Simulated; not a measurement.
# Pt: biaxial against axial strain

The task, for Pt: map the energy over biaxial and axial strain.

Method: DFT PBEsol, scalar-relativistic, plane waves, PAW.

## (1) The system as given

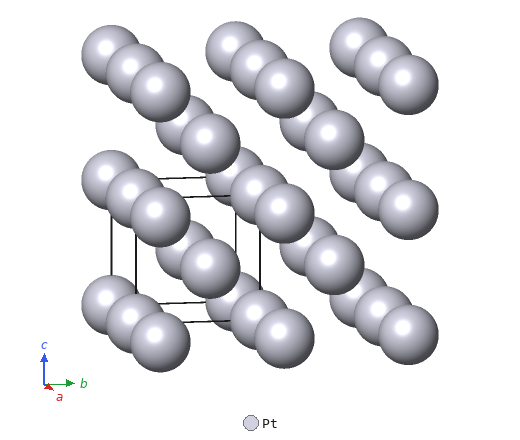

Start, viewed slightly off an axis; platinum light grey. 2×2×2 cells are drawn. Atoms on the faces are drawn again on the opposite ones. The cell drawn here is the conventional one.

As a file:

```cif
data_structure
_symmetry_space_group_name_H-M 'P 1'
_symmetry_Int_Tables_number 1
_cell_length_a 2.7439
_cell_length_b 2.7439
_cell_length_c 2.7439
_cell_angle_alpha 109.471
_cell_angle_beta 109.471
_cell_angle_gamma 109.471
_cell_volume 15.90
loop_
_atom_site_label
_atom_site_type_symbol
_atom_site_fract_x
_atom_site_fract_y
_atom_site_fract_z
_atom_site_occupancy
Pt1 Pt 0.00000 0.00000 0.00000 1
```

It goes back to an entry of the Materials Project, which need not be the stable form.

No relaxation comes first: the listed cell is the starting point.

## (2) Zero of energy

The reference gives a free energy of -12383.6869 eV, pressure -10.93 GPa, largest force 0.000 eV/Å and gap on the mesh none (metal). It was computed beforehand with the settings of the runs below.

## (3) The scan: biaxial against axial strain

The cell is strained by p along both x and y and by q along z, with fractional coordinates fixed.

## (4) At p = -0.050, q = -0.050

input.yaml

```yaml
crystal:
  lattice:
    - [-1.505009, 1.505009, 1.505009]
    - [1.505009, -1.505009, 1.505009]
    - [1.505009, 1.505009, -1.505009]
  atoms:
    - { symbol: Pt, position: [0.0, 0.0, 0.0] }
basis:
  ecutwfc: 420
kpoints:
  mp_grid: { grid: [22, 22, 22] }
hamiltonian:
  xc: pbesol
scf:
  occupations: { method: gaussian, width: 0.15 }
output:
  forces: true
  stress: true
  eigenvalues: true
```

The run is started by

```bash
> dft run input.yaml --threads 1 --pin off --max-ram 2560MiB --backend cpu --events-out ev --progress --plain --runs-dir out
```

The log of the run (excerpt; [...] marks lines left out):

```text
Warning: RAYON_NUM_THREADS=1 ignored (pool sized by the plan → 1); use --threads N
[...]
Pseudopotentials: kind: paw
Pseudopotential: Pt, paw, valence charge 18, recommended cutoff 420 eV (normal), Pt.paw
Functional definition: PBEsol
[...]
Crystal: 1 atoms, lattice volume = 13.636 Å³
Basis set: ecut = 420 eV, 249 PW (Γ), exchange–correlation on 36×36×36 points (8 copies of the dense FFT grid, shifted against one another)
Bands: 13, of which v1, the nominal top of the filled ones, is band 9 counted from 1 (8 counted from 0)
Symmetry: 48 space group operations
Space group: Im-3m (ITA 229), of the structure as read, at distance tolerance 2.4e-5 Å
k-points: 328 of 10648
[...]
SCF converged after 6 iterations
Free energy (F): -12383.535097 eV
[...]
E sigma→0 (E₀):  -12383.529929 eV
Entropy (-TS):   -0.010335 eV (-10.335 meV/atom)
Fermi energy:    26.201129 eV
[...]
--- Forces (eV/Å), atoms counted from 1 ---
  atom   1  Pt     0.00000000    -0.00000000     0.00000000
[...]
--- Stress (GPa, compression-positive) ---
       40.283677       0.000000       0.000000
        0.000000      40.283677      -0.000000
       -0.000000      -0.000000      40.283677
  P = ⅓ Tr σ = 40.2837 GPa (402.837 kbar)
--- Band table (eV; the first three rows and the last of 328) ---
  k-point 0: bands = ["-72.3589", "-26.2357", "-26.2357", "-26.2357", "15.0605", "21.8534", "21.8534", "21.8534", "24.9649", "24.9649", "43.1233", "43.1233", "43.1233"]
[...]
```

It took 6.4 s on 1 thread of Intel Xeon at 2.50GHz (Skylake/Cascade Lake), shared host; peak memory 0.35 GiB.

## (5) Point p = -0.050, q = 0.000

input.yaml

```yaml
crystal:
  lattice:
    - [-1.505009, 1.505009, 1.58422]
    - [1.505009, -1.505009, 1.58422]
    - [1.505009, 1.505009, -1.58422]
  atoms:
    - { symbol: Pt, position: [0.0, 0.0, 0.0] }
basis:
  ecutwfc: 420
kpoints:
  mp_grid: { grid: [22, 22, 22] }
hamiltonian:
  xc: pbesol
scf:
  occupations: { method: gaussian, width: 0.15 }
output:
  forces: true
  stress: true
  eigenvalues: true
  write_density: true
  write_potential: true
  elf: true
  volumetric_format: npy
```

The run is started by

```bash
> dft run input.yaml --threads 1 --pin off --max-ram 2560MiB --backend cpu --events-out ev --progress --plain --runs-dir out
```

The log of the run (excerpt; [...] marks lines left out):

```text
[...]
SCF converged after 6 iterations
Free energy (F): -12383.674191 eV
[...]
E sigma→0 (E₀):  -12383.668727 eV
Entropy (-TS):   -0.010930 eV (-10.930 meV/atom)
Fermi energy:    24.536316 eV
[...]
--- Forces (eV/Å), atoms counted from 1 ---
  atom   1  Pt     0.00000000     0.00000000    -0.00000000
[...]
--- Stress (GPa, compression-positive) ---
       16.582337       0.000000       0.000000
        0.000000      16.582337      -0.000000
       -0.000000      -0.000000      22.308171
  P = ⅓ Tr σ = 18.4909 GPa (184.909 kbar)
--- Band table (eV; the first three rows and the last of 834) ---
  k-point 0: bands = ["-73.8811", "-27.8015", "-27.8015", "-27.7890", "13.9482", "20.3530", "20.3530", "20.8389", "23.0368", "23.6618", "40.8585", "41.8650", "41.8650"]
[...]
```

Wall time 23 s (1 thread of Intel Xeon at 2.50GHz (Skylake/Cascade Lake), shared host); peak memory 0.45 GiB.

Axes a, b and c in the maps are those of this run's conventional cell (a, b, c = 3.010, 3.010, 3.168 Å).

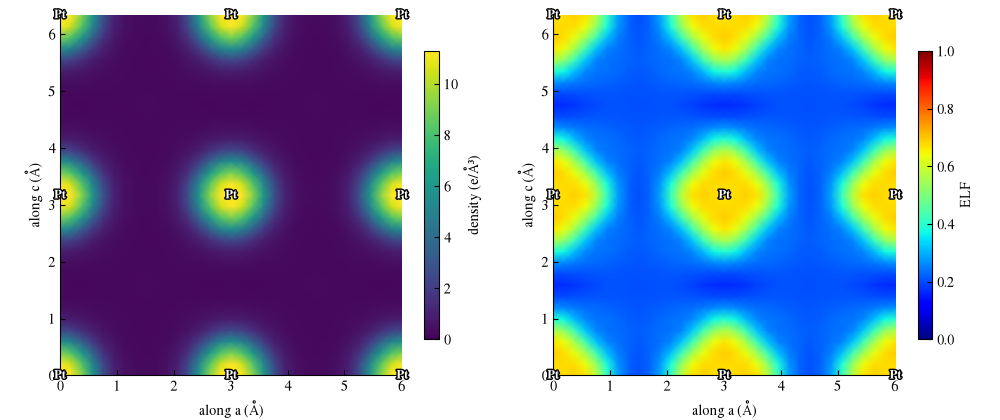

Density (left) and ELF (right) in a lattice plane of the grid's cell (edges 3.01 and 3.17 Å, at 0.000 of the third edge), which holds Pt. Only atoms in the plane are labelled. Both are smooth fields of the valence electrons: close to the nuclei they are not physical.

## (6) p = -0.050, q = 0.050

input.yaml

```yaml
crystal:
  lattice:
    - [-1.505009, 1.505009, 1.663431]
    - [1.505009, -1.505009, 1.663431]
    - [1.505009, 1.505009, -1.663431]
  atoms:
    - { symbol: Pt, position: [0.0, 0.0, 0.0] }
basis:
  ecutwfc: 420
kpoints:
  mp_grid: { grid: [22, 22, 22] }
hamiltonian:
  xc: pbesol
scf:
  occupations: { method: gaussian, width: 0.15 }
output:
  forces: true
  stress: true
  eigenvalues: true
```

The run is started by

```bash
> dft run input.yaml --threads 1 --pin off --max-ram 2560MiB --backend cpu --events-out ev --progress --plain --runs-dir out
```

The log of the run (excerpt; [...] marks lines left out):

```text
[...]
SCF converged after 6 iterations
Free energy (F): -12383.738208 eV
[...]
E sigma→0 (E₀):  -12383.732217 eV
Entropy (-TS):   -0.011982 eV (-11.982 meV/atom)
Fermi energy:    23.043693 eV
[...]
--- Forces (eV/Å), atoms counted from 1 ---
  atom   1  Pt     0.00000000    -0.00000000    -0.00000000
[...]
--- Stress (GPa, compression-positive) ---
       -0.339249       0.000000       0.000000
        0.000000      -0.339249       0.000000
        0.000000      -0.000000       6.702356
  P = ⅓ Tr σ = 2.0080 GPa (20.080 kbar)
--- Band table (eV; the first three rows and the last of 834) ---
  k-point 0: bands = ["-75.2659", "-29.2176", "-29.2176", "-29.2057", "12.9482", "19.0503", "19.0503", "19.8976", "21.3040", "22.3435", "38.9014", "40.7122", "40.7122"]
[...]
```

Run time: 18 s. Hardware: 1 thread of Intel Xeon at 2.50GHz (Skylake/Cascade Lake), shared host; peak memory 0.45 GiB.

## (7) Point p = 0.000, q = -0.050

Edit input.yaml of step 6 so:

```diff
@@ -2,5 +2,5 @@
   lattice:
-    - [-1.505009, 1.505009, 1.663431]
-    - [1.505009, -1.505009, 1.663431]
-    - [1.505009, 1.505009, -1.663431]
+    - [-1.58422, 1.58422, 1.505009]
+    - [1.58422, -1.58422, 1.505009]
+    - [1.58422, 1.58422, -1.505009]
   atoms:
```

The run is started by

```bash
> dft run input.yaml --threads 1 --pin off --max-ram 2560MiB --backend cpu --events-out ev --progress --plain --runs-dir out
```

The log of the run (excerpt; [...] marks lines left out):

```text
[...]
SCF converged after 6 iterations
Free energy (F): -12383.720724 eV
[...]
E sigma→0 (E₀):  -12383.714457 eV
Entropy (-TS):   -0.012533 eV (-12.533 meV/atom)
Fermi energy:    22.934191 eV
[...]
--- Forces (eV/Å), atoms counted from 1 ---
  atom   1  Pt    -0.00000000     0.00000000     0.00000000
[...]
--- Stress (GPa, compression-positive) ---
        3.679521       0.000000      -0.000000
        0.000000       3.679521       0.000000
        0.000000       0.000000      -2.183560
  P = ⅓ Tr σ = 1.7252 GPa (17.252 kbar)
--- Band table (eV; the first three rows and the last of 834) ---
  k-point 0: bands = ["-75.3254", "-29.2895", "-29.2678", "-29.2678", "12.9002", "18.8949", "19.3743", "19.3743", "21.5262", "22.1676", "39.6092", "39.6092", "40.6684"]
[...]
```

Run time: 16 s. Hardware: 1 thread of Intel Xeon at 2.50GHz (Skylake/Cascade Lake), shared host; peak memory 0.45 GiB.

## (8) At p = 0.000, q = 0.050

Edit input.yaml of step 7 so:

```diff
@@ -2,5 +2,5 @@
   lattice:
-    - [-1.58422, 1.58422, 1.505009]
-    - [1.58422, -1.58422, 1.505009]
-    - [1.58422, 1.58422, -1.505009]
+    - [-1.58422, 1.58422, 1.663431]
+    - [1.58422, -1.58422, 1.663431]
+    - [1.58422, 1.58422, -1.663431]
   atoms:
```

The run is started by

```bash
> dft run input.yaml --threads 1 --pin off --max-ram 2560MiB --backend cpu --events-out ev --progress --plain --runs-dir out
```

The log of the run (excerpt; [...] marks lines left out):

```text
[...]
SCF converged after 6 iterations
Free energy (F): -12383.615016 eV
[...]
E sigma→0 (E₀):  -12383.608062 eV
Entropy (-TS):   -0.013909 eV (-13.909 meV/atom)
Fermi energy:    20.041669 eV
[...]
--- Forces (eV/Å), atoms counted from 1 ---
  atom   1  Pt    -0.00000000    -0.00000000     0.00000000
[...]
--- Stress (GPa, compression-positive) ---
      -21.329369       0.000000       0.000000
        0.000000     -21.329369       0.000000
        0.000000       0.000000     -17.898975
  P = ⅓ Tr σ = -20.1859 GPa (-201.859 kbar)
--- Band table (eV; the first three rows and the last of 834) ---
  k-point 0: bands = ["-77.9295", "-31.9347", "-31.9347", "-31.9256", "11.0247", "16.7279", "16.7279", "17.0946", "18.8975", "19.3541", "36.4954", "37.3483", "37.3483"]
[...]
```

It took 15 s on 1 thread of Intel Xeon at 2.50GHz (Skylake/Cascade Lake), shared host; peak memory 0.46 GiB.

## (9) At p = 0.050, q = -0.050

Edit input.yaml of step 8 so:

```diff
@@ -2,5 +2,5 @@
   lattice:
-    - [-1.58422, 1.58422, 1.663431]
-    - [1.58422, -1.58422, 1.663431]
-    - [1.58422, 1.58422, -1.663431]
+    - [-1.663431, 1.663431, 1.505009]
+    - [1.663431, -1.663431, 1.505009]
+    - [1.663431, 1.663431, -1.505009]
   atoms:
```

The run is started by

```bash
> dft run input.yaml --threads 1 --pin off --max-ram 2560MiB --backend cpu --events-out ev --progress --plain --runs-dir out
```

The log of the run (excerpt; [...] marks lines left out):

```text
[...]
SCF converged after 6 iterations
Free energy (F): -12383.644820 eV
[...]
E sigma→0 (E₀):  -12383.637330 eV
Entropy (-TS):   -0.014980 eV (-14.980 meV/atom)
Fermi energy:    20.152304 eV
[...]
--- Forces (eV/Å), atoms counted from 1 ---
  atom   1  Pt     0.00000000     0.00000000     0.00000000
[...]
--- Stress (GPa, compression-positive) ---
      -17.226942       0.000000       0.000000
        0.000000     -17.226942      -0.000000
        0.000000      -0.000000     -26.006760
  P = ⅓ Tr σ = -20.1535 GPa (-201.535 kbar)
--- Band table (eV; the first three rows and the last of 834) ---
  k-point 0: bands = ["-77.8940", "-31.9256", "-31.8755", "-31.8755", "11.0653", "16.3991", "17.2225", "17.2225", "18.5448", "19.6484", "36.5009", "36.5009", "38.5409"]
[...]
```

Wall time 17 s (1 thread of Intel Xeon at 2.50GHz (Skylake/Cascade Lake), shared host); peak memory 0.46 GiB.

## (10) Point p = 0.050, q = 0.000

Edit input.yaml of step 9 so:

```diff
@@ -2,5 +2,5 @@
   lattice:
-    - [-1.663431, 1.663431, 1.505009]
-    - [1.663431, -1.663431, 1.505009]
-    - [1.663431, 1.663431, -1.505009]
+    - [-1.663431, 1.663431, 1.58422]
+    - [1.663431, -1.663431, 1.58422]
+    - [1.663431, 1.663431, -1.58422]
   atoms:
```

The run is started by

```bash
> dft run input.yaml --threads 1 --pin off --max-ram 2560MiB --backend cpu --events-out ev --progress --plain --runs-dir out
```

The log of the run (excerpt; [...] marks lines left out):

```text
[...]
SCF converged after 6 iterations
Free energy (F): -12383.492479 eV
[...]
E sigma→0 (E₀):  -12383.484978 eV
Entropy (-TS):   -0.015002 eV (-15.002 meV/atom)
Fermi energy:    18.737377 eV
[...]
--- Forces (eV/Å), atoms counted from 1 ---
  atom   1  Pt    -0.00000000    -0.00000000     0.00000000
[...]
--- Stress (GPa, compression-positive) ---
      -25.584923       0.000000       0.000000
        0.000000     -25.584923      -0.000000
        0.000000      -0.000000     -29.314814
  P = ⅓ Tr σ = -26.8282 GPa (-268.282 kbar)
--- Band table (eV; the first three rows and the last of 834) ---
  k-point 0: bands = ["-79.1066", "-33.1407", "-33.1234", "-33.1234", "10.1850", "15.5342", "15.8958", "15.8958", "17.6562", "18.1260", "35.4190", "35.4190", "36.3322"]
[...]
```

Wall time 16 s (1 thread of Intel Xeon at 2.50GHz (Skylake/Cascade Lake), shared host); peak memory 0.46 GiB.

## (11) At p = 0.050, q = 0.050

Edit input.yaml of step 10 so:

```diff
@@ -2,5 +2,5 @@
   lattice:
-    - [-1.663431, 1.663431, 1.58422]
-    - [1.663431, -1.663431, 1.58422]
-    - [1.663431, 1.663431, -1.58422]
+    - [-1.663431, 1.663431, 1.663431]
+    - [1.663431, -1.663431, 1.663431]
+    - [1.663431, 1.663431, -1.663431]
   atoms:
```

The run is started by

```bash
> dft run input.yaml --threads 1 --pin off --max-ram 2560MiB --backend cpu --events-out ev --progress --plain --runs-dir out
```

The log of the run (excerpt; [...] marks lines left out):

```text
[...]
SCF converged after 6 iterations
Free energy (F): -12383.326135 eV
[...]
E sigma→0 (E₀):  -12383.318252 eV
Entropy (-TS):   -0.015767 eV (-15.767 meV/atom)
Fermi energy:    17.490523 eV
[...]
--- Forces (eV/Å), atoms counted from 1 ---
  atom   1  Pt    -0.00000000     0.00000000     0.00000000
[...]
--- Stress (GPa, compression-positive) ---
      -31.356724      -0.000000       0.000000
       -0.000000     -31.356724      -0.000000
        0.000000       0.000000     -31.356724
  P = ⅓ Tr σ = -31.3567 GPa (-313.567 kbar)
--- Band table (eV; the first three rows and the last of 328) ---
  k-point 0: bands = ["-80.2166", "-34.2580", "-34.2580", "-34.2580", "9.3921", "14.7387", "14.7387", "14.7387", "16.7410", "16.7410", "34.4198", "34.4198", "34.4198"]
[...]
```

Wall time 6.3 s (1 thread of Intel Xeon at 2.50GHz (Skylake/Cascade Lake), shared host); peak memory 0.37 GiB.

## (12) At p = -0.050, q = -0.025

input.yaml

```yaml
crystal:
  lattice:
    - [-1.505009, 1.505009, 1.5446145]
    - [1.505009, -1.505009, 1.5446145]
    - [1.505009, 1.505009, -1.5446145]
  atoms:
    - { symbol: Pt, position: [0.0, 0.0, 0.0] }
basis:
  ecutwfc: 420
kpoints:
  mp_grid: { grid: [22, 22, 22] }
hamiltonian:
  xc: pbesol
scf:
  occupations: { method: gaussian, width: 0.15 }
output:
  forces: true
  stress: true
  eigenvalues: true
  write_density: true
  write_potential: true
  elf: true
  volumetric_format: npy
```

The run is started by

```bash
> dft run input.yaml --threads 1 --pin off --max-ram 2560MiB --backend cpu --events-out ev --progress --plain --runs-dir out
```

The log of the run (excerpt; [...] marks lines left out):

```text
Warning: RAYON_NUM_THREADS=1 ignored (pool sized by the plan → 1); use --threads N
[...]
[... 3 set-up lines as earlier in the session ...]
[...]
Crystal: 1 atoms, lattice volume = 13.995 Å³
Basis set: ecut = 420 eV, 273 PW (Γ), exchange–correlation on 36×36×36 points (8 copies of the dense FFT grid, shifted against one another)
[...]
--- Forces (eV/Å), atoms counted from 1 ---
  atom   1  Pt     0.00000000    -0.00000000    -0.00000000
[...]
--- Stress (GPa, compression-positive) ---
       27.486173       0.000000       0.000000
        0.000000      27.486173      -0.000000
        0.000000       0.000000      30.937561
  P = ⅓ Tr σ = 28.6366 GPa (286.366 kbar)
--- Band table (eV; the first three rows and the last of 834) ---
  k-point 0: bands = ["-73.1381", "-27.0386", "-27.0386", "-27.0304", "14.4892", "21.0759", "21.0759", "21.3360", "23.9750", "24.3171", "41.9486", "42.4791", "42.4791"]
[...]
```

Wall time 22 s (1 thread of Intel Xeon at 2.50GHz (Skylake/Cascade Lake), shared host); peak memory 0.45 GiB.

The maps below are laid out on this run's own conventional cell (a, b, c = 3.010, 3.010, 3.089 Å).

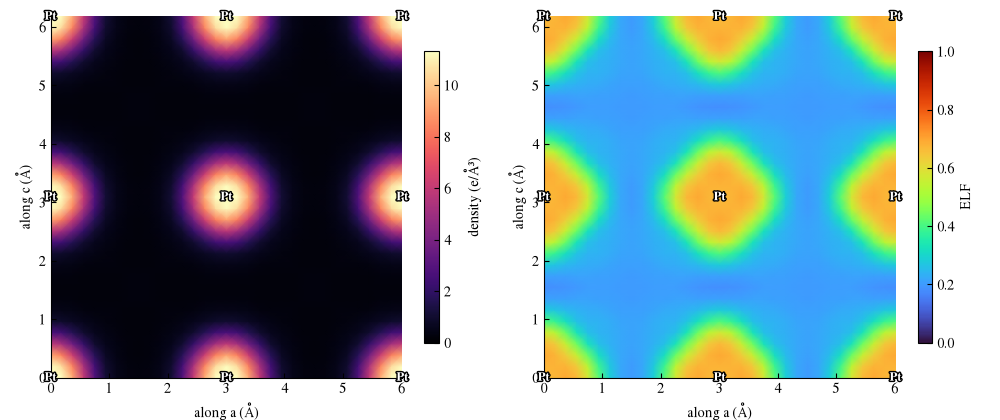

Density (left) and ELF (right) in a lattice plane of the grid's cell (edges 3.01 and 3.09 Å, at 0.000 of the third edge), which holds Pt. Only atoms in the plane are labelled. Both are smooth fields of the valence electrons: close to the nuclei they are not physical.

## (13) p = -0.050, q = 0.025

input.yaml

```yaml
crystal:
  lattice:
    - [-1.505009, 1.505009, 1.6238255]
    - [1.505009, -1.505009, 1.6238255]
    - [1.505009, 1.505009, -1.6238255]
  atoms:
    - { symbol: Pt, position: [0.0, 0.0, 0.0] }
basis:
  ecutwfc: 420
kpoints:
  mp_grid: { grid: [22, 22, 22] }
hamiltonian:
  xc: pbesol
scf:
  occupations: { method: gaussian, width: 0.15 }
output:
  forces: true
  stress: true
  eigenvalues: true
```

The run is started by

```bash
> dft run input.yaml --threads 1 --pin off --max-ram 2560MiB --backend cpu --events-out ev --progress --plain --runs-dir out
```

The log of the run (excerpt; [...] marks lines left out):

```text
[...]
SCF converged after 6 iterations
Free energy (F): -12383.714940 eV
[...]
E sigma→0 (E₀):  -12383.709354 eV
Entropy (-TS):   -0.011174 eV (-11.174 meV/atom)
Fermi energy:    23.770747 eV
[...]
--- Forces (eV/Å), atoms counted from 1 ---
  atom   1  Pt    -0.00000000    -0.00000000    -0.00000000
[...]
--- Stress (GPa, compression-positive) ---
        7.396280       0.000000       0.000000
        0.000000       7.396280       0.000000
        0.000000      -0.000000      14.196349
  P = ⅓ Tr σ = 9.6630 GPa (96.630 kbar)
--- Band table (eV; the first three rows and the last of 834) ---
  k-point 0: bands = ["-74.5901", "-28.5273", "-28.5273", "-28.5139", "13.4353", "19.6791", "19.6791", "20.3598", "22.1475", "23.0026", "39.8452", "41.2772", "41.2772"]
[...]
```

Run time: 16 s. Hardware: 1 thread of Intel Xeon at 2.50GHz (Skylake/Cascade Lake), shared host; peak memory 0.45 GiB.

## (14) At p = -0.025, q = -0.050

Edit input.yaml of step 13 so:

```diff
@@ -2,5 +2,5 @@
   lattice:
-    - [-1.505009, 1.505009, 1.6238255]
-    - [1.505009, -1.505009, 1.6238255]
-    - [1.505009, 1.505009, -1.6238255]
+    - [-1.5446145, 1.5446145, 1.505009]
+    - [1.5446145, -1.5446145, 1.505009]
+    - [1.5446145, 1.5446145, -1.505009]
   atoms:
```

The run is started by

```bash
> dft run input.yaml --threads 1 --pin off --max-ram 2560MiB --backend cpu --events-out ev --progress --plain --runs-dir out
```

The log of the run (excerpt; [...] marks lines left out):

```text
[...]
SCF converged after 6 iterations
Free energy (F): -12383.668529 eV
[...]
E sigma→0 (E₀):  -12383.662850 eV
Entropy (-TS):   -0.011357 eV (-11.357 meV/atom)
Fermi energy:    24.500666 eV
[...]
--- Forces (eV/Å), atoms counted from 1 ---
  atom   1  Pt     0.00000000     0.00000000    -0.00000000
[...]
--- Stress (GPa, compression-positive) ---
       19.535254       0.000000       0.000000
        0.000000      19.535254       0.000000
        0.000000       0.000000      16.085165
  P = ⅓ Tr σ = 18.3852 GPa (183.852 kbar)
--- Band table (eV; the first three rows and the last of 834) ---
  k-point 0: bands = ["-73.8967", "-27.8209", "-27.8101", "-27.8101", "13.9349", "20.3098", "20.5680", "20.5680", "23.1835", "23.5301", "41.3074", "41.3074", "41.8507"]
[...]
```

Run time: 15 s. Hardware: 1 thread of Intel Xeon at 2.50GHz (Skylake/Cascade Lake), shared host; peak memory 0.44 GiB.

## (15) At p = -0.025, q = 0.000

Edit input.yaml of step 14 so:

```diff
@@ -2,5 +2,5 @@
   lattice:
-    - [-1.5446145, 1.5446145, 1.505009]
-    - [1.5446145, -1.5446145, 1.505009]
-    - [1.5446145, 1.5446145, -1.505009]
+    - [-1.5446145, 1.5446145, 1.58422]
+    - [1.5446145, -1.5446145, 1.58422]
+    - [1.5446145, 1.5446145, -1.58422]
   atoms:
```

The run is started by

```bash
> dft run input.yaml --threads 1 --pin off --max-ram 2560MiB --backend cpu --events-out ev --progress --plain --runs-dir out
```

The log of the run (excerpt; [...] marks lines left out):

```text
Warning: RAYON_NUM_THREADS=1 ignored (pool sized by the plan → 1); use --threads N
[...]
[... 3 set-up lines as earlier in the session ...]
[...]
Crystal: 1 atoms, lattice volume = 15.119 Å³
Basis set: ecut = 420 eV, 321 PW (Γ), exchange–correlation on 40×40×40 points (8 copies of the dense FFT grid, shifted against one another)
[...]
--- Forces (eV/Å), atoms counted from 1 ---
  atom   1  Pt    -0.00000000     0.00000000     0.00000000
[...]
--- Stress (GPa, compression-positive) ---
        0.732391       0.000000       0.000000
        0.000000       0.732391       0.000000
        0.000000       0.000000       3.460379
  P = ⅓ Tr σ = 1.6417 GPa (16.417 kbar)
--- Band table (eV; the first three rows and the last of 834) ---
  k-point 0: bands = ["-75.3376", "-29.2907", "-29.2907", "-29.2833", "12.8878", "19.1095", "19.1095", "19.3349", "21.7088", "22.0007", "39.5992", "40.0877", "40.0877"]
[...]
```

Run time: 18 s. Hardware: 1 thread of Intel Xeon at 2.50GHz (Skylake/Cascade Lake), shared host; peak memory 0.45 GiB.

(Part 1 of 2 ends here.)
